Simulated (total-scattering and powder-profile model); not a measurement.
# What X-rays and neutrons weigh differently in CaCo₂O₄

CaCo₂O₄, tetragonal, space group I4₁/amd (No. 141); a = 5.808 Å and c = 10.156 Å (computed by DFT). Both functions were computed from this structure, cut at Q = 24 Å⁻¹.

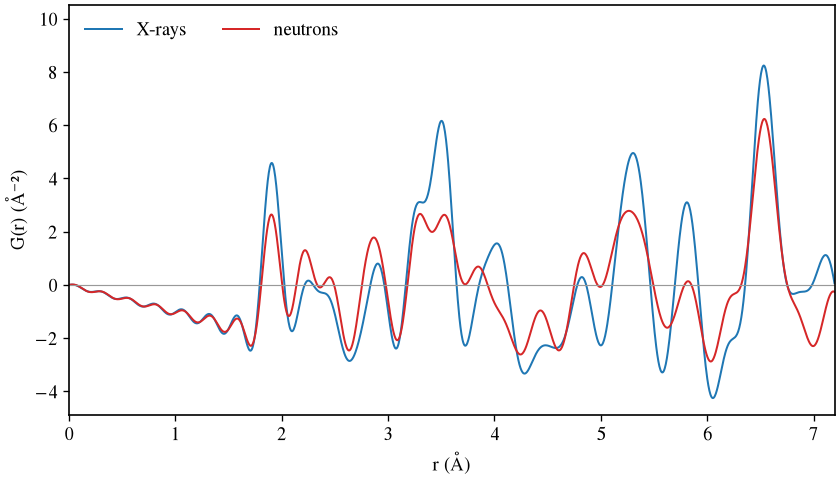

Every pair of atoms contributes at the same distance to both curves, but not with the same weight, since it counts by the product of what both atoms scatter. Co–Co pairs, nearest at 2.90 Å, have a weight of 3.18 with X-rays and 0.28 with neutrons (1 would be a pair of average scatterers). X-rays weigh atoms by their electrons (Co 27, Ca 20 and O 8), neutrons by nuclear scattering lengths (Co 2.5 fm, Ca 4.7 fm and O 5.8 fm). The structure is taken as given: this run doesn't tell whether it is the form that the compound takes at room conditions.
